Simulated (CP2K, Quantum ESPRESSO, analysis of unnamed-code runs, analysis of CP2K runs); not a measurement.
# Levels of Cl_i (8-fold void) in LiCl (Fm-3m), rung by rung (CP2K), part 2 of 2

Question: at which Fermi levels does Cl_i (8-fold void) in LiCl (Fm-3m) change its charge, and how much of the answer depends on the basis and the functional? The model is a cell of 64 host atoms with 1 Cl put in.

CP2K 2026.2; CP2K Gaussian and plane waves DFT, PBEsol, SR-DZVP basis, GTH potentials; charged supercells in a uniform background, point-charge correction with alignment at far sites; the defect is named by its starting site, which the atom put in leaves on relaxing, at some charges or all; energies and band edges count from a defect-free reference that was run again at each level.

So far. Step 2 (Band edges): The gap at this level is 6.21 eV.

## Step 3: Relaxing each charge state (continued)

Level of this step: CP2K Gaussian and plane waves DFT, PBEsol, SR-DZVP basis, GTH potentials; relaxation of all atoms of a defect supercell at fixed charge in a uniform background (CP2K).

The steps of the relaxation:

| step | energy less that of the first step (eV) |
| --- | --- |
| 0 | 0.0000 |
| 1 | -6.7107 |
| 2 | -7.4383 |
| 3 | -7.7041 |
| 4 | -7.7364 |
| 5 | -7.7457 |
| 6 | -7.7522 |

The atoms that moved most (Å):

| atom | dx | dy | dz | length |
| --- | --- | --- | --- | --- |
| Cl46 | 0.381 | -0.408 | 0.375 | 0.673 |
| Cl8 | -0.379 | -0.353 | -0.370 | 0.636 |
| Cl31 | -0.352 | 0.360 | 0.378 | 0.630 |
| Cl53 | 0.363 | 0.323 | -0.375 | 0.614 |
| Li50 | 0.044 | 0.119 | -0.034 | 0.132 |
| Li2 | -0.082 | -0.049 | -0.080 | 0.125 |
| Cl7 | -0.002 | -0.078 | -0.083 | 0.114 |
| Cl30 | -0.081 | 0.080 | 0.003 | 0.114 |

Neighbours of Cl65 at the end:

| atom | distance (Å) |
| --- | --- |
| Li12 | 2.268 |
| Li19 | 2.274 |
| Li57 | 2.281 |
| Li34 | 2.282 |
| Cl31 | 2.851 |
| Cl8 | 2.852 |
| Cl46 | 2.858 |
| Cl53 | 2.868 |

Energies on the run's own zero. States near gap, by row:

| spin | k | band | energy (eV) | filled by count |
| --- | --- | --- | --- | --- |
| both | 0 | 160 | 0.9298 | 1 |
| both | 0 | 161 | 0.9478 | 1 |
| both | 0 | 162 | 1.982 | 1 |
| both | 0 | 163 | 2.061 | 1 |
| both | 0 | 164 | 2.104 | 1 |
| both | 0 | 165 | 7.044 | 0 |
| both | 0 | 166 | 7.916 | 0 |
| both | 0 | 167 | 7.919 | 0 |
| both | 0 | 168 | 7.921 | 0 |

The states that were run, at the zone centre alone, on 1 thread of Arm Neoverse V2, shared host:

| charge | moment (μB) | outcome | structures computed | largest displacement of a host atom from its site (Å) | lowest empty less highest filled level (eV) |
| --- | --- | --- | --- | --- | --- |
| −1 | 0 | converged | 7 | 0.67 | 4.94 |
| +1 | 0 | converged | 14 | 0.58 | 2.26 |
| 0 | 1 | not converged | - | - | - |
| +1 | 2 | not converged | - | - | - |

Against the host's sites the lattice moves most at charge −1 (0.67 Å); the smallest move among the states is 0.58 Å.

At charge +1 the atom put in ends 1.17 Å from where it was put, so the defect's name tells the start alone.

## Step 4: Corrections and levels

A charged cell interacts with its images and the background. The point-charge term, screened by the static dielectric constant, takes that out, and the potential far from the defect is aligned with the host's. Chemical potentials: Cl (Cl2 molecule) and Li (bcc), run alike.

By state, in eV; the first energy still holds the atoms taken out or put in:

| charge | moment (μB) | energy over the host, electrons at the valence top | point-charge term | potential shift at far sites | its spread | correction |
| --- | --- | --- | --- | --- | --- | --- |
| −1 | 0 | -401.567 | 0.171 | 0.118 | 0.057 | 0.053 |
| +1 | 0 | -405.593 | 0.171 | 0.186 | 0.080 | 0.357 |

Potentials at atomic sites for charge −1, some of the atoms; distances and the model charge refer to the site on which the defect was built:

| atom | distance from that site (Å) | potential less the host's (eV) | point-charge model (eV) |
| --- | --- | --- | --- |
| Li34 | 2.252 | 0.220 | 0.214 |
| Cl8 | 2.872 | 0.644 | 0.103 |
| Cl37 | 4.200 | -0.030 | -0.005 |
| Cl16 | 4.208 | -0.060 | -0.005 |
| Li50 | 4.310 | 0.030 | -0.010 |
| Li27 | 4.321 | 0.039 | -0.011 |
| Li18 | 5.562 | -0.006 | -0.058 |
| Li58 | 5.567 | -0.005 | -0.059 |
| Cl5 | 5.650 | 0.085 | -0.060 |
| Cl30 | 5.664 | 0.107 | -0.060 |
| Cl39 | 6.591 | 0.120 | -0.084 |

Over the charge states the far sites scatter by a standard deviation of up to 0.08 eV about the model once its mean shift is taken off, which is the uncertainty of the alignment.

Limit set by the element alone; other compounds of these elements are not counted. Chemical potentials from the elements' reference states: Cl 0.00 eV, Li -3.84 eV. Formation energies (Cl-rich), with the Fermi level at the valence top and at the conduction bottom (gap 6.21 eV):

| charge | at valence top (eV) | at conduction bottom (eV) | correction included (eV) |
| --- | --- | --- | --- |
| +1 | 0.76 | 6.97 | 0.36 |
| −1 | 4.49 | -1.72 | 0.05 |

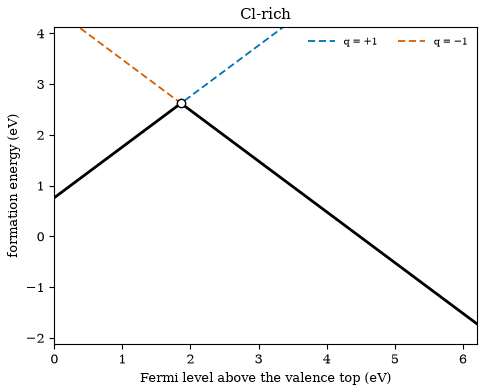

Formation energy against Fermi level; the thick line follows the lowest charge state and circles mark the transition levels.

Limit set by the element alone; other compounds of these elements are not counted. Chemical potentials from the elements' reference states: Li 0.00 eV, Cl -3.84 eV. Formation energies (Li-rich), with the Fermi level at the valence top and at the conduction bottom (gap 6.21 eV):

| charge | at valence top (eV) | at conduction bottom (eV) | correction included (eV) |
| --- | --- | --- | --- |
| +1 | 4.60 | 10.81 | 0.36 |
| −1 | 8.33 | 2.12 | 0.05 |

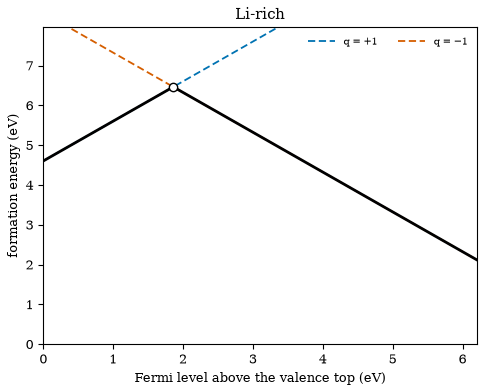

Formation energy against Fermi level; the thick line follows the lowest charge state and circles mark the transition levels.

So at this level: (+1/−1) at 1.86 eV (2.01 without the correction), in a gap of 6.21 eV. Charge 0 was not obtained, so a level that spans it is only the mean of those that it hides. At the zone centre alone a defect band is sampled at one point, which in cells of this size can move these levels by tenths of an eV or more.

## Step 5: CP2K, HSE06, UZH-DZVP, ADMM, Γ

PBEsol makes the gap too small and spreads bound carriers. HSE06 mixes in exact exchange, which the auxiliary density matrix method (ADMM) makes affordable here, with the basis and potentials made for hybrids (UZH-DZVP); a short PBE run supplies the starting orbitals and screens the integrals. The structures are kept, so only the electrons respond.

Contents of defect.inp:

```
&GLOBAL
  PROJECT defect
  RUN_TYPE ENERGY
  PRINT_LEVEL LOW
&END GLOBAL
&FORCE_EVAL
  METHOD QS
  &DFT
    BASIS_SET_FILE_NAME BASIS_MOLOPT_UZH
    BASIS_SET_FILE_NAME BASIS_ADMM_UZH
    POTENTIAL_FILE_NAME POTENTIAL_UZH
    CHARGE -1
    &AUXILIARY_DENSITY_MATRIX_METHOD
      ADMM_TYPE ADMM2
      EXCH_CORRECTION_FUNC PBEX
    &END AUXILIARY_DENSITY_MATRIX_METHOD
    WFN_RESTART_FILE_NAME start-RESTART.wfn
    &MGRID
      CUTOFF 500
      REL_CUTOFF 45
      NGRIDS 5
    &END MGRID
    &QS
      METHOD GPW
      MIN_PAIR_LIST_RADIUS -1
      EPS_DEFAULT 1.0E-10
    &END QS
    &SCF
      SCF_GUESS RESTART
      EPS_SCF 1.0E-6
      MAX_SCF 16
      &OT ON
        MINIMIZER DIIS
        PRECONDITIONER FULL_SINGLE_INVERSE
        ENERGY_GAP 0.001
      &END OT
      &OUTER_SCF ON
        EPS_SCF 1.0E-6
        MAX_SCF 12
      &END OUTER_SCF
    &END SCF
    &XC
      &XC_FUNCTIONAL
        &HYB_GGA_XC_HSE06
        &END HYB_GGA_XC_HSE06
      &END XC_FUNCTIONAL
      &HF
        FRACTION 0.25
        &SCREENING
          EPS_SCHWARZ 1.0E-6
          SCREEN_ON_INITIAL_P T
        &END SCREENING
        &MEMORY
          MAX_MEMORY 1265
        &END MEMORY
        &INTERACTION_POTENTIAL
          POTENTIAL_TYPE SHORTRANGE
          OMEGA 0.11
        &END INTERACTION_POTENTIAL
      &END HF
    &END XC
    &PRINT
      &MULLIKEN ON
        &EACH
          QS_SCF 0
          GEO_OPT 0
          CELL_OPT 0
          MD 0
        &END EACH
        ADD_LAST NUMERIC
      &END MULLIKEN
      &MO_CUBES ON
        NHOMO 8
        NLUMO 5
        WRITE_CUBE F
        &EACH
          QS_SCF 0
          GEO_OPT 0
          CELL_OPT 0
          MD 0
        &END EACH
        ADD_LAST NUMERIC
      &END MO_CUBES
      &E_DENSITY_CUBE ON
        STRIDE 2 2 2
        &EACH
          QS_SCF 0
          GEO_OPT 0
          CELL_OPT 0
          MD 0
        &END EACH
        ADD_LAST NUMERIC
      &END E_DENSITY_CUBE
      &V_HARTREE_CUBE ON
        STRIDE 2 2 2
        &EACH
          QS_SCF 0
          GEO_OPT 0
          CELL_OPT 0
          MD 0
        &END EACH
        ADD_LAST NUMERIC
      &END V_HARTREE_CUBE
    &END PRINT
  &END DFT
  &SUBSYS
    &CELL
      A 10.1684892000 0.0000000000 0.0000000000
      B 0.0000000000 10.1684892000 0.0000000000
      C 0.0000000000 0.0000000000 10.1684892000
      PERIODIC XYZ
    &END CELL
    &COORD
      Li  0.0069750000 0.0135010000 0.0098440000
      Li  -0.0695690000 2.5076660000 2.5025810000
[... 9 atom lines left out ...]
      Li  2.4707290000 2.4905080000 5.1536240000
[... 6 atom lines left out ...]
      Li  2.5041450000 5.1306460000 2.4882450000
[... 14 atom lines left out ...]
      Li  5.0959500000 2.4876440000 2.5164960000
[... 18 atom lines left out ...]
      Cl  5.4391000000 5.4546050000 2.1914690000
[... 3 atom lines left out ...]
      Li  5.1112610000 5.1236920000 5.1101380000
[... 7 atom lines left out ...]
      Cl  3.7669940000 3.7980460000 3.8294760000
    &END COORD
    &KIND Li
      BASIS_SET DZVP-MOLOPT-PBE0-GTH-q3
      POTENTIAL GTH-PBE0-q3
      BASIS_SET AUX_FIT admm-dz-q3
    &END KIND
    &KIND Cl
      BASIS_SET DZVP-MOLOPT-PBE0-GTH-q7
      POTENTIAL GTH-PBE0-q7
      BASIS_SET AUX_FIT admm-dz-q7
    &END KIND
    &PRINT
      &ATOMIC_COORDINATES ON
      &END ATOMIC_COORDINATES
      &CELL ON
      &END CELL
    &END PRINT
  &END SUBSYS
  &PRINT
    &FORCES ON
    &END FORCES
  &END PRINT
&END FORCE_EVAL
```

Contents of start.inp:

```
&GLOBAL
  PROJECT start
  RUN_TYPE ENERGY
  PRINT_LEVEL LOW
&END GLOBAL
&FORCE_EVAL
  METHOD QS
  &DFT
    BASIS_SET_FILE_NAME BASIS_MOLOPT_UZH
    BASIS_SET_FILE_NAME BASIS_ADMM_UZH
    POTENTIAL_FILE_NAME POTENTIAL_UZH
    CHARGE -1
    &MGRID
      CUTOFF 500
      REL_CUTOFF 45
      NGRIDS 5
    &END MGRID
    &QS
      METHOD GPW
      EPS_DEFAULT 1.0E-10
    &END QS
    &SCF
      SCF_GUESS ATOMIC
      EPS_SCF 1.0E-4
      MAX_SCF 16
      &OT ON
        MINIMIZER DIIS
        PRECONDITIONER FULL_ALL
        ENERGY_GAP 0.001
      &END OT
      &OUTER_SCF ON
        EPS_SCF 1.0E-4
        MAX_SCF 12
      &END OUTER_SCF
    &END SCF
    &XC
      &XC_FUNCTIONAL PBE
      &END XC_FUNCTIONAL
    &END XC
    &PRINT
      &MULLIKEN ON
        &EACH
          QS_SCF 0
          GEO_OPT 0
          CELL_OPT 0
          MD 0
        &END EACH
        ADD_LAST NUMERIC
      &END MULLIKEN
      &MO_CUBES ON
        NHOMO 8
        NLUMO 5
        WRITE_CUBE F
        &EACH
          QS_SCF 0
          GEO_OPT 0
          CELL_OPT 0
          MD 0
        &END EACH
        ADD_LAST NUMERIC
      &END MO_CUBES
    &END PRINT
  &END DFT
  &SUBSYS
    &CELL
      A 10.1684892000 0.0000000000 0.0000000000
      B 0.0000000000 10.1684892000 0.0000000000
      C 0.0000000000 0.0000000000 10.1684892000
      PERIODIC XYZ
    &END CELL
    &COORD
      Li  0.0069750000 0.0135010000 0.0098440000
      Li  -0.0695690000 2.5076660000 2.5025810000
[... 9 atom lines left out ...]
      Li  2.4707290000 2.4905080000 5.1536240000
[... 6 atom lines left out ...]
      Li  2.5041450000 5.1306460000 2.4882450000
[... 14 atom lines left out ...]
      Li  5.0959500000 2.4876440000 2.5164960000
[... 18 atom lines left out ...]
      Cl  5.4391000000 5.4546050000 2.1914690000
[... 3 atom lines left out ...]
      Li  5.1112610000 5.1236920000 5.1101380000
[... 7 atom lines left out ...]
      Cl  3.7669940000 3.7980460000 3.8294760000
    &END COORD
    &KIND Li
      BASIS_SET DZVP-MOLOPT-PBE0-GTH-q3
      POTENTIAL GTH-PBE0-q3
    &END KIND
    &KIND Cl
      BASIS_SET DZVP-MOLOPT-PBE0-GTH-q7
      POTENTIAL GTH-PBE0-q7
    &END KIND
    &PRINT
      &ATOMIC_COORDINATES ON
      &END ATOMIC_COORDINATES
      &CELL ON
      &END CELL
    &END PRINT
  &END SUBSYS
  &PRINT
    &FORCES ON
    &END FORCES
  &END PRINT
&END FORCE_EVAL
```

Run with:

```
$ OMP_NUM_THREADS=1 cp2k.psmp -i start.inp -o start.out
$ OMP_NUM_THREADS=1 cp2k.psmp -i defect.inp -o defect.out
```

Numbers of over 12 decimals in the logs are rounded to 6 here.

Log:

```text
CP2K| version string:                                       CP2K version 2026.2
 CP2K| Input file name                                                defect.inp

[...]
GLOBAL| Basis set file name                                    BASIS_MOLOPT_UZH
 GLOBAL| Potential file name                                       POTENTIAL_UZH
[...]
GLOBAL| Project name                                                     defect
 GLOBAL| Run type                                                         ENERGY
[...]
GLOBAL| Total number of message passing processes                             1
 GLOBAL| Number of threads for this process                                    1
[...]
CELL| Volume [angstrom^3]:                                          1051.403201
 CELL| Vector a [angstrom]:      10.168     0.000     0.000   |a| =    10.168489
 CELL| Vector b [angstrom]:       0.000    10.168     0.000   |b| =    10.168489
 CELL| Vector c [angstrom]:       0.000     0.000    10.168   |c| =    10.168489
 CELL| Angle (b,c), alpha [degree]:                                    90.000000
 CELL| Angle (a,c), beta  [degree]:                                    90.000000
 CELL| Angle (a,b), gamma [degree]:                                    90.000000
 CELL| Numerically orthorhombic:                                             YES
 CELL| Periodicity                                                           XYZ

[...]
TOTAL NUMBERS AND MAXIMUM NUMBERS

  Total number of            - Atomic kinds:                                   2
                             - Atoms:                                         65
                             - Shell sets:                                    65
[...]
Hartree-Fock Exchange energy:                               -32.277457

  Total energy:                                              -738.056864

  outer SCF iter =    1 RMS gradient =   0.58E-06 energy =       -738.0568636320
  outer SCF loop converged in   1 iterations or   11 steps

 The electron density is written in Cube    file format to the file:

 defect-ELECTRON_DENSITY-1_0.cube

 !-----------------------------------------------------------------------------!
                     Mulliken Population Analysis

 #  Atom  Element  Kind  Atomic population                           Net charge
       1     Li       1          2.377117                              0.622883
       2     Li       1          2.404979                              0.595021
       3     Li       1          2.409058                              0.590942
[...]
64     Cl       2          7.620445                             -0.620445
      65     Cl       2          7.602366                             -0.602366
 # Total charge                            328.000000                 -1.000000

 !-----------------------------------------------------------------------------!

  Eigenvalues of the occupied subspace spin            1
 ---------------------------------------------
      -1.71437417     -1.71428691     -1.71415540     -1.71381833
      -1.71156173     -1.71148191     -1.71144628     -1.71142069
      -1.71138168     -1.71131811     -1.71131488     -1.71128396
[...]
-0.00208400      0.03716888      0.04013585      0.04174759
 Fermi Energy [eV] :    1.136010

  Using OT eigensolver for additional unoccupied orbitals spin            1
  Lowest Eigenvalues of the unoccupied subspace spin            1
 -----------------------------------------------------
 OT| Eigensolver reached convergence in 211 iterations
       0.27918435      0.31331333      0.31343121      0.31347300
       0.33266549

 HOMO - LUMO gap [eV] :    6.460983

 ENERGY| Total FORCE_EVAL ( QS ) energy [hartree]           -738.056864
```

By state, in eV; the first energy still holds the atoms taken out or put in:

| charge | moment (μB) | energy over the host, electrons at the valence top | point-charge term | potential shift at far sites | its spread | correction |
| --- | --- | --- | --- | --- | --- | --- |
| −1 | 0 | -401.890 | 0.171 | 0.119 | 0.057 | 0.052 |
| +1 | 0 | -407.158 | 0.171 | 0.198 | 0.069 | 0.369 |

Against the first level the gap goes from 6.21 to 7.77 eV, and the level that moves most, (+1/−1), from 1.86 to 2.47 eV; counted from the conduction bottom it moves by 0.95 eV, so it follows the valence band more closely, by this count alone (no common zero is set between the two levels of method).

## Step 6: Side by side

Gap and levels in eV, each above its own valence top:

| level of method | gap | (+1/−1) | runs |
| --- | --- | --- | --- |
| CP2K, PBEsol, SR-DZVP, Γ | 6.21 | 1.86 | relaxations |
| CP2K, HSE06, UZH-DZVP, ADMM, Γ | 7.77 | 2.47 | single points |

Formation energies in eV with the Fermi level at the valence top and the elements as references, each run at its own level:

| level of method | +1 | −1 |
| --- | --- | --- |
| CP2K, PBEsol, SR-DZVP, Γ | 0.76 | 4.49 |
| CP2K, HSE06, UZH-DZVP, ADMM, Γ | 0.61 | 5.56 |

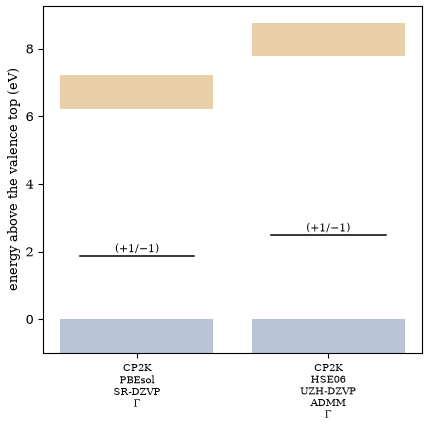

Transition levels between the valence band (below) and the conduction band (above), by level of method.

## Step 7: Results

| Quantity | Value |
| --- | --- |
| gap of the host (CP2K, PBEsol) | 6.21 eV |
| gap with HSE06 | 7.77 eV |
| level (plus 1/minus 1), CP2K, PBEsol, SR-DZVP, Γ | 1.86 eV above the valence top |
| level (plus 1/minus 1), CP2K, HSE06, UZH-DZVP, ADMM, Γ | 2.47 eV above the valence top |

In words: At the level trusted most (CP2K, HSE06, UZH-DZVP, ADMM, Γ) the charge changes at 2.47 eV (+1/−1) above the valence top, in a gap of 7.77 eV. Charge 0 was not obtained at that level, so a level that spans it is only the mean of the two that it hides, and no sign that this charge is unstable. HSE06, with its own basis and potentials, opens the gap by 1.56 eV, and the levels move by 0.61 eV against the valence top; a relaxation under the hybrid, not done here, would move them further. CP2K warns that the screened exchange reaches further than half the cell and that total energies may suffer; neither this nor the small auxiliary basis was tested against a larger cell or plane waves, so the hybrid's gap and levels are rough. Not obtained: charge 0 with moment 1 μB (not converged) and charge +1 with moment 2 μB (not converged). The formation energy turns negative for some Fermi levels (Cl-rich), which would push the Fermi level away from there. Only the charges −1 and +1 were placed; others may be stable too. With its standard share of exact exchange, a screened hybrid still makes the gap of so wide-gap an insulator too small, which bears on the distance of the levels from both edges. Keep in mind: sampling at the zone centre alone can move energies of charged and open-shell states by tenths of an eV or more in cells of this size; where a gas molecule sets a chemical potential or the host's formation energy, its binding is uncorrected.

[Logs are printed without paths, hosts, clocks, repeated set-up lines and the standing remarks that a program may print on its own settings, such as how far it seeks lower states.]

[Hosts, paths, dates, database ids (printed as entryN), source tags and the programs' standing remarks are cut or masked in the printed files.]

[For some hosts the program warned that the k-mesh of the response run may be too coarse for force constants and the static dielectric constant; such warnings are not shown here.]

[Charge tables in the logs are Mulliken or Hirshfeld populations, whose sizes and signs can differ; where basis functions stand at a vacancy, SIESTA counts their charge against the missing atom's valence.]

[In relaxation paths of CP2K, step 0 can be the structure after the first move, since the trajectory file begins there, and the last row can be the final structure solved once more.]

[This study's Quantum ESPRESSO runs used version 7.5.]
